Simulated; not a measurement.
## C6H5CuF3N: single-point calculation

The run: single-point calculation of C6H5CuF3N (Cu(py)(CF3)). Method and program: RKS HSE06-d3bjatm/cc-pVDZ.

Some settings of this run were made unusual or wrong on purpose. The geometry comes from this level: PBE-D4/def2-SVP. Figures and captions count atoms from 1; the log counts them from 0 in places.

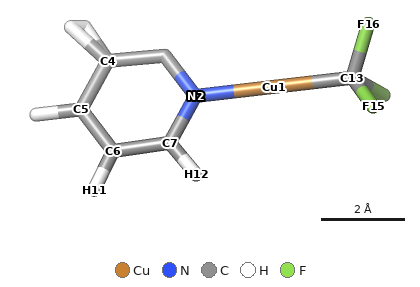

The structure as given in the input (stick view, seen at a tilt; atoms are numbered from 1 in the order of the input). Sticks mark near contacts.

Input file
```yaml
crystal:
  periodic: [false, false, false]
  atoms:
    - {symbol: Cu, position_ang: [0.016109, 0.014599, -1.837169]}
    - {symbol: N, position_ang: [-0.004075, 0.000144, 0.083074]}
    - {symbol: C, position_ang: [-0.557129, 1.023543, 0.778494]}
    - {symbol: C, position_ang: [-0.589408, 1.049088, 2.176113]}
    - {symbol: C, position_ang: [-0.030313, -0.021824, 2.889218]}
    - {symbol: C, position_ang: [0.542236, -1.081497, 2.170035]}
    - {symbol: C, position_ang: [0.536027, -1.034092, 0.772634]}
    - {symbol: H, position_ang: [-0.750018, 1.952935, 2.993538]}
    - {symbol: H, position_ang: [-1.050018, 1.902935, 2.693538]}
    - {symbol: H, position_ang: [-0.040396, -0.030312, 3.989572]}
    - {symbol: H, position_ang: [0.992991, -1.943543, 2.682518]}
    - {symbol: H, position_ang: [0.974192, -1.845338, 0.171028]}
    - {symbol: C, position_ang: [0.041949, 0.027878, -3.770874]}
    - {symbol: F, position_ang: [-1.079286, -0.527716, -4.347872]}
    - {symbol: F, position_ang: [1.100715, -0.667834, -4.314878]}
    - {symbol: F, position_ang: [0.131475, 1.290357, -4.316937]}
basis:
  gaussian: {orbitals: cc-pVDZ, final_grid: {core_spheres: 8, valence_spheres: 7, degree: 23}}
hamiltonian: {xc: {name: HSE06}, dispersion: d3bjatm}
scf: {omitted_lower_state_checks: [starts]}
output: {forces: true}
```

Launch command:
```bash
dft run in.yaml --threads 2 --pin off --events-out ev --progress --plain --max-ram 22528MiB --backend cpu
```

What the program printed
```
Functional definition: HSE06
  name "HSE06"
  cite "Heyd, Scuseria & Ernzerhof, J. Chem. Phys. 118, 8207 (2003) doi:10.1063/1.1564060"
  cite "Krukau, Vydrov, Izmaylov & Scuseria, J. Chem. Phys. 125, 224106 (2006) doi:10.1063/1.2404663"
  cite "Heyd & Scuseria, J. Chem. Phys. 120, 7274 (2004) doi:10.1063/1.1668634"
  cite "Ernzerhof & Perdew, J. Chem. Phys. 109, 3313 (1998) doi:10.1063/1.476928"
  cite "Perdew, Burke & Ernzerhof, Phys. Rev. Lett. 77, 3865 (1996) doi:10.1103/PhysRevLett.77.3865"
  parent pbe
  parameter a = 0.25
  parameter omega = 0.11/bohr
  # The whole range is PBE's own exchange, as in plane waves. The composition of these papers is wPBEh.
  exchange = pbe_x - a*pbe_x_sr(omega) + a*exact_x_sr(omega)
  correlation = pbe_c
these checks for a lower state are left out or cut short: starts
1997 factors; integrals over basis functions are off by at most 1.1e-3 eV
139 factors; integrals over basis functions are off by at most 1.5e-6 eV
mean field evaluation 1: about -60541.3222 eV, gradient 7.5e1 eV
mean field evaluation 2: about -59580.8906 eV, gradient 5.9e2 eV
mean field evaluation 4: about -60549.2075 eV, gradient 2.4e1 eV
mean field evaluation 8: about -60550.1277 eV, gradient 1.6e0 eV
mean field evaluation 16: about -60550.7041 eV, gradient 4.3e-3 eV
mean field -60550.70410550 eV, -2225.1973331359 hartree, gradient 8.2e-5 eV, S^2 0.000000; 0 other end points of the search recorded, 0 dependent functions left out
the calculation of the forces begins
reference -60550.70417742 eV, -2225.1973357789 hartree; 52, 52 occupied and 156, 156 virtual orbitals, 1997 factors
Total energy: -60550.99263487 eV, -2225.2079363944 hartree
Atom 0 at     0.016109     0.014599    -1.837169 Å, force    -0.109855     0.208387    -0.201317 eV/Å
Atom 1 at    -0.004075     0.000144     0.083074 Å, force    -0.008272    -0.833762     0.767605 eV/Å
Atom 2 at    -0.557129     1.023543     0.778494 Å, force    -1.084619     3.157025     1.527744 eV/Å
Atom 3 at    -0.589408     1.049088     2.176113 Å, force     4.067393    -7.678474    -5.044281 eV/Å
Atom 4 at    -0.030313    -0.021824     2.889218 Å, force    -0.348002     0.658491     1.001540 eV/Å
Atom 5 at     0.542236    -1.081497     2.170035 Å, force    -0.189587     0.279463     0.031527 eV/Å
Atom 6 at     0.536027    -1.034092     0.772634 Å, force    -0.073297     0.220230     0.189564 eV/Å
Atom 7 at    -0.750018     1.952935     2.993538 Å, force    31.937753     5.910632    31.367669 eV/Å
Atom 8 at    -1.050018     1.902935     2.693538 Å, force   -34.076398    -2.180669   -29.983727 eV/Å
Atom 9 at    -0.040396    -0.030312     3.989572 Å, force     0.097036    -0.239949     0.006244 eV/Å
Atom 10 at     0.992991    -1.943543     2.682518 Å, force    -0.205140     0.343275    -0.046254 eV/Å
Atom 11 at     0.974192    -1.845338     0.171028 Å, force    -0.038694     0.216052     0.171023 eV/Å
Atom 12 at     0.041949     0.027878    -3.770874 Å, force     0.014109    -0.022322     0.314745 eV/Å
Atom 13 at    -1.079286    -0.527716    -4.347872 Å, force     0.305389     0.152327    -0.023630 eV/Å
Atom 14 at     1.100715    -0.667834    -4.314878 Å, force    -0.263647     0.177088    -0.065590 eV/Å
Atom 15 at     0.131475     1.290357    -4.316937 Å, force    -0.024169    -0.367793    -0.012860 eV/Å
Dipole moment:     0.014459     0.012832     3.129496 e Å
Checks for a lower state left out: starts
```

Outcome

- outcome: converged
- total energy: −60550.9926 eV
- mean-field energy: −60550.7042 eV
- dispersion energy: −0.2885 eV
- SCF solution under orbital rotations: stable
- largest force (length of the vector): 45.442 eV/Å
- dipole moment: 15.03 D
- hardware: 2 CPU threads, shared host
- wall time: 10 s (CPU time 19 s)
- peak memory: 0.86 GiB

A setting was made wrong on purpose: two atoms are placed far too close. The program still converged, but the numbers can't be taken as results for the intended system.

Hardware: 2 threads of AMD EPYC 7R13. The machine was shared, and the program was a development build.
